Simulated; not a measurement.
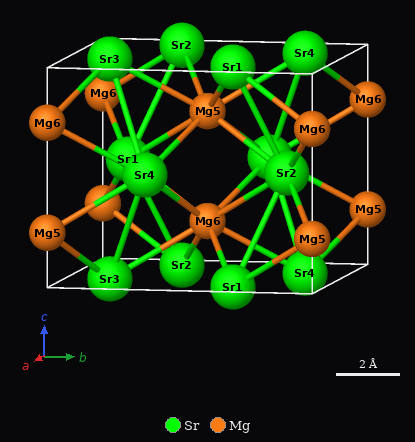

Figure 1. The input geometry (ball-and-stick view of the cell 2 times as large as that of the calculation, set on its symmetry axes, seen slightly off an axis; atoms are numbered from 1 in the order of the input). An atom can appear more than once, as a periodic image.

# Single-point calculation of Sr2Mg (charge −0.1)

System: Sr2Mg (I4/mcm, 6 atoms in the cell, total charge −0.1).
Method: DFT r2SCAN, scalar-relativistic, plane waves, PAW, no spin polarisation.

The structure derives from a Materials Project entry. Figures and captions count atoms from 1; the log counts them from 0 in places.

### The input
```yaml
crystal:
  lattice:
    - [-4.34644003, 4.34644003, 3.55450283]
    - [4.34644003, -4.34644003, 3.55450283]
    - [4.34644003, 4.34644003, -3.55450283]
  atoms:
    - { symbol: Sr, position: [0.66619421, 0.83380579, 0.5] }
    - { symbol: Sr, position: [0.33380579, 0.16619421, 0.5] }
    - { symbol: Sr, position: [0.16619421, 0.66619421, 0.83238842] }
    - { symbol: Sr, position: [0.83380579, 0.33380579, 0.16761158] }
    - { symbol: Mg, position: [0.25, 0.25, 0.0] }
    - { symbol: Mg, position: [0.75, 0.75, 0.0] }
total_charge: -0.1
basis:
  ecutwfc: 500
  fft_grid_basis: typed
kpoints:
  mp_grid: { grid: [6, 6, 6] }
hamiltonian:
  xc: r2scan
  pseudopotentials: { kind: paw }
scf:
  occupations: { method: gaussian, width: 0.05 }
output:
  forces: true
  stress: true
  eigenvalues: true
  bader: true
  write_density: true
  volumetric_format: npy
```

Machine: 2 threads of Arm Neoverse N1, 98 GiB of memory available, shared host.

Launch command:
```bash
dft run input.yaml --threads 2 --pin off --max-ram 4096MiB --backend cpu --events-out ev --progress --plain --runs-dir out
```

### Output
```
Engine: dft, aarch64-unknown-linux-gnu
Pseudopotentials: kind: paw
Pseudopotential: Sr, paw, valence charge 10, recommended cutoff 500 eV (meta_gga), Sr.paw
Pseudopotential: Mg, paw, valence charge 10, recommended cutoff 500 eV (meta_gga), Mg.paw
Functional definition: r2SCAN
  parameter k0 = 0.174
  parameter k1 = 0.065
  parameter a1 = 4.9479
  exchange = r2scan_x(k0 = k0, k1 = k1, a1 = a1)
  correlation = r2scan_c
Crystal: 6 atoms, lattice volume = 268.600 Å³
Basis set: ecut = 500 eV, 6805 PW (Γ), exchange–correlation on 216×216×216 points (64 copies of the dense FFT grid, shifted against one another)
Bands: 37, of which v1, the nominal top of the filled ones, is band 30 counted from 1 (29 counted from 0)
Symmetry: 16 space group operations
Space group: I4/mcm (ITA 140), of the structure as read, at distance tolerance 6.5e-5 Å
k-points: 30 of 216
Non-local potential: Sr, projectors of the file, l = 0: 3, l = 1: 2, l = 2: 2
Non-local potential: Mg, projectors of the file, l = 0: 3, l = 1: 2, l = 2: 1
PAW form: soft (Blöchl's): semilocal exchange-correlation on the pseudo side does not see the compensation charge
PAW frozen core: Sr, regenerated for the run's functional (the file was generated under x = pbe(κ = 0.804, μ = 0.2195149727645171), c = pbe(β = 0.06672455060314922))
PAW frozen core: Mg, regenerated for the run's functional (the file was generated under x = pbe(κ = 0.804, μ = 0.2195149727645171), c = pbe(β = 0.06672455060314922))
PAW one-centre angular grid: Sr, 302 points (default); XC on 160 Gauss nodes
PAW one-centre angular grid: Mg, 302 points (default); XC on 224 Gauss nodes
Initial density: superposition of atomic densities (neutral atoms scaled as one to the charged cell's electrons: chi_scale 0, normalization atom), corrected by the library's trained network
Initial wavefunctions: pseudopotential atomic-orbital guess
Functional: x = r2scan, c = r2scan; τ floored in thin density (d = 2e-4 eV/Å³)
SCF iter   1: F=—  HF=-18072.766924 eV  |F-HF|=—  |Δ(HF+E_count)|=         —  Δρ=3.45e-3  dr2=8.21e-2  dr2_τ=9.42e-3  ethr=1.77e-3  ⟨swp⟩=12.8  Hψ=6202  notcnv=0
preconditioner: auto → Kerker (q_TF=auto, 2.126 Å⁻¹)  [metal: Δε(μ)=0.016 eV  Ē_g=2.651 eV  σ=0.050 eV  W_gap=0.18  n_scr=46 (ndim 8)  ℏωp=7.9 eV  f_vac=0.000  D(μ)=5.93/eV (n_scr^D=34)]
SCF iter   2: F=—  HF=-18072.876733 eV  |F-HF|=—  |Δ(HF+E_count)|=   1.10e-1  Δρ=2.27e-3  dr2=3.90e-2  dr2_τ=5.65e-4  ethr=1.37e-4  ⟨swp⟩=2.1  Hψ=2170  notcnv=0  defer=40
SCF iter   3: F=—  HF=-18072.872603 eV  |F-HF|=—  |Δ(HF+E_count)|=   4.13e-3  Δρ=6.66e-4  dr2=1.96e-3  dr2_τ=1.46e-4  ethr=6.49e-5  ⟨swp⟩=4.0  Hψ=2016  notcnv=0  defer=40
SCF iter   4: F=—  HF=-18072.873302 eV  |F-HF|=—  |Δ(HF+E_count)|=   6.98e-4  Δρ=2.26e-4  dr2=2.83e-4  dr2_τ=1.66e-5  ethr=3.27e-6  ⟨swp⟩=2.2  Hψ=1619  notcnv=0  defer=40
SCF iter   5: F=—  HF=-18072.873345 eV  |F-HF|=—  |Δ(HF+E_count)|=   4.35e-5  Δρ=6.00e-5  dr2=2.77e-5  dr2_τ=5.90e-7  ethr=4.72e-7  ⟨swp⟩=2.4  Hψ=1633  notcnv=0  defer=40
SCF iter   6: F=—  HF=-18072.873272 eV  |F-HF|=—  |Δ(HF+E_count)|=   7.31e-5  Δρ=1.46e-5  dr2=1.34e-6  dr2_τ=4.73e-8  ethr=4.60e-8  ⟨swp⟩=2.0  Hψ=1676  notcnv=0  defer=40
SCF iter   7: F=—  HF=-18072.873273 eV  |F-HF|=—  |Δ(HF+E_count)|=   5.43e-7  Δρ=4.38e-6  dr2=1.95e-7  dr2_τ=6.90e-9  ethr=2.23e-9  ⟨swp⟩=2.0  Hψ=1703  notcnv=0  defer=40
SCF iter   8: F=-18072.873273 eV  HF=-18072.873273 eV  |F-HF|=1.40e-9  |Δ(HF+E_count)|=   1.50e-8  Δρ=1.11e-6  dr2=3.62e-9  dr2_τ=1.20e-9  ethr=1.66e-10  ⟨swp⟩=12.2  Hψ=5548  notcnv=0
SCF 1 converged in 8 iterations: F = -18072.873273 eV  dr2 = 3.62e-9
  greatest PAW one-centre occupation: 1.000 electrons in one spin orbital (limit 2), on the Mg atom at site 5 (counted from 0), in its partial waves of l = 0
```

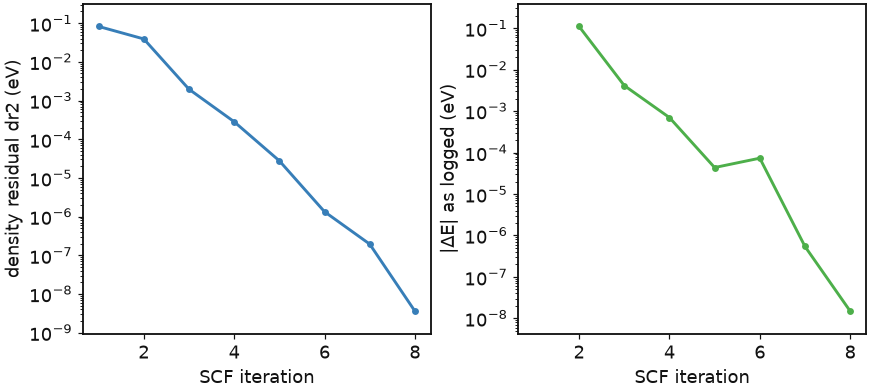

Figure 2. Convergence of the self-consistent field: density residual dr2 and size of the energy change against the SCF iteration. The residual falls at every step.

```
SCF converged after 8 iterations
Free energy (F): -18072.873273 eV
Harris-Foulkes:  -18072.873273 eV  (|F-HF|=1.40e-9)
Internal energy: -18072.864365 eV  (E = F + TS)
E sigma→0 (E₀):  -18072.868819 eV
Entropy (-TS):   -0.008908 eV (-1.485 meV/atom)
Fermi energy:    5.038850 eV
--- Per-component energies (eV) ---
  E_band       = -1325.692447
  E_kinetic    = 1117.612091
  E_local      = -6712.837427  (includes V_loc(G=0)·N_el)
  E_nonlocal   = 1000.436051
  E_hartree    = 2127.620247
  E_xc         = -697.655500
  E_vxc        = -773.980467  (∫ρ·V_xc dr)
  E_paw        = -11455.833491  (= ΣΔE_a)
  E_vpaw       = -254.455432  (= ΣTr[D̂ρ^β])
  E_aug_tail   = -0.000005  (compensation charges beyond the density's cutoff)
  E_vtau       = 42.293338  (kinetic-family band-sum trace: ∫τ·v_τ [+ j·A + Jᵃ·Aᵃ] dr)
  E_ewald      = -3451.569769
  E_core_change = -0.636562  (= ΣΔE_core)
  E_smearing   = -0.008908  (= −TS)
  E_closure    = 0.000000  (closes the sum)
  E_deformation_potential = -0.983296  (in the stress; not in F)
  Σ components = -18072.873273   (vs F -18072.873273, Δ=0.00e0)
--- Forces (eV/Å), atoms counted from 1 ---
  atom   1  Sr    -0.02968301     0.02968301     0.00000000
  atom   2  Sr     0.02968301    -0.02968301     0.00000000
  atom   3  Sr     0.02968301     0.02968301     0.00000000
  atom   4  Sr    -0.02968301    -0.02968301     0.00000000
  atom   5  Mg    -0.00000000     0.00000000     0.00000000
  atom   6  Mg     0.00000000    -0.00000000     0.00000000
  max |Σ_I F_I| component: 5.20e-18 eV/Å
--- Stress (GPa, compression-positive) ---
       -0.059734       0.000000       0.000000
        0.000000      -0.059734       0.000000
        0.000000       0.000000       0.080743
  P = ⅓ Tr σ = -0.0129 GPa (-0.129 kbar)
--- Band table (eV; the first three rows and the last of 30) ---
  k-point 0: bands = ["-73.9898", "-73.9896", "-39.0909", "-39.0909", "-39.0905", "-39.0905", "-39.0846", "-39.0797", "-32.7640", "-32.7562", "-32.7473", "-32.7473", "-14.2209", "-14.1984", "-14.1752", "-14.1752", "-14.1301", "-14.1301", "-14.0971", "-14.0812", "-14.0671", "-14.0671", "-14.0561", "-14.0455", "0.2869", "3.4880", "3.9408", "4.5998", "4.5998", "4.6815", "5.1601", "5.2921", "5.4142", "5.4142", "5.4853", "5.4853", "7.4044"]
  k-point 1: bands = ["-73.9898", "-73.9896", "-39.0909", "-39.0909", "-39.0905", "-39.0905", "-39.0846", "-39.0797", "-32.7632", "-32.7562", "-32.7481", "-32.7473", "-14.2153", "-14.2023", "-14.1801", "-14.1753", "-14.1281", "-14.1227", "-14.0903", "-14.0778", "-14.0770", "-14.0732", "-14.0552", "-14.0473", "0.4134", "3.4310", "3.4981", "4.4539", "4.6395", "4.7078", "5.0774", "5.3487", "5.4659", "5.6074", "5.6274", "5.6504", "7.1811"]
  k-point 2: bands = ["-73.9898", "-73.9896", "-39.0909", "-39.0909", "-39.0905", "-39.0905", "-39.0846", "-39.0797", "-32.7615", "-32.7560", "-32.7500", "-32.7473", "-14.2119", "-14.1945", "-14.1884", "-14.1754", "-14.1223", "-14.1189", "-14.0935", "-14.0852", "-14.0763", "-14.0700", "-14.0566", "-14.0530", "0.7522", "2.6264", "3.5180", "4.2290", "4.7556", "4.8801", "5.0020", "5.1706", "5.5210", "5.5859", "5.8388", "5.9821", "7.4127"]
  k-point 29: bands = ["-73.9898", "-73.9896", "-39.0909", "-39.0909", "-39.0905", "-39.0905", "-39.0846", "-39.0797", "-32.7556", "-32.7556", "-32.7518", "-32.7517", "-14.2210", "-14.2186", "-14.1482", "-14.1478", "-14.1344", "-14.1344", "-14.1271", "-14.0714", "-14.0714", "-14.0622", "-14.0622", "-14.0496", "1.5976", "2.9599", "2.9599", "3.3567", "3.5941", "3.7350", "5.5119", "5.5119", "6.0071", "6.1317", "6.6289", "6.8877", "6.9642"]
--- Bader charges: 6 sites ---
  site symbol  charge [e]  shift [e] shared [e]
     0     Sr      0.9329     0.0000     0.9133
     1     Sr      0.9329     0.0000     0.9133
     2     Sr      0.9329     0.0000     0.9133
     3     Sr      0.9329     0.0000     0.9133
     4     Mg     -1.8766     0.0000    -1.8766
     5     Mg     -1.8767     0.0000    -1.8767
  maxima off the nuclei: 2, with 0.0784 electrons
  on the straight line to a nucleus their density falls by 1.6e-3 of itself; PAW files or a low cutoff
  can make one that falls by little (a run on other files and one at a higher cutoff tell): if they did, read the shared
  charge, to which what the maxima have on the atom's side is counted
  estimated error of the sums over rays = 5.9e-4 e
```

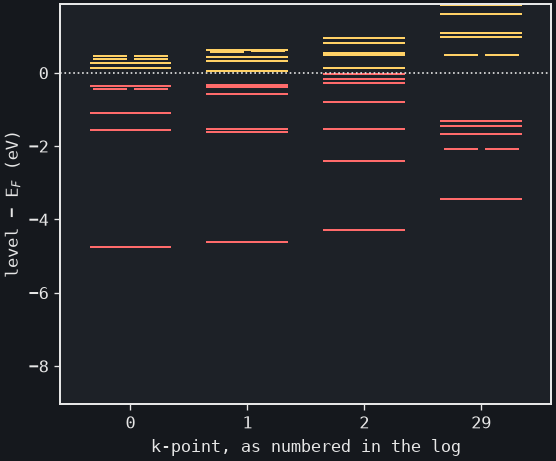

Figure 3. Kohn–Sham levels near the Fermi level (dotted) at the few k-points that the log prints; levels within 0.02 eV of each other stand side by side. The system is metallic on the full mesh.

### Results in brief

| quantity | value |
| --- | --- |
| outcome | converged |
| space group (tolerance 0.01 Å) | I4/mcm (140) |
| electrons treated | 60.100 |
| free energy | −18072.8733 eV |
| Fermi energy | 5.039 eV |
| gap on the k-point mesh | none (metallic) |
| pressure | −0.01 GPa |
| largest force (length of the vector) | 0.042 eV/Å |
| wall time | 73 s (CPU time 2.4 min) |
| peak memory | 1.2 GiB |

### Remarks

The cell is charged and computed with a neutralising background, so its energy and pressure depend on the cell and aren't those of a real crystal.
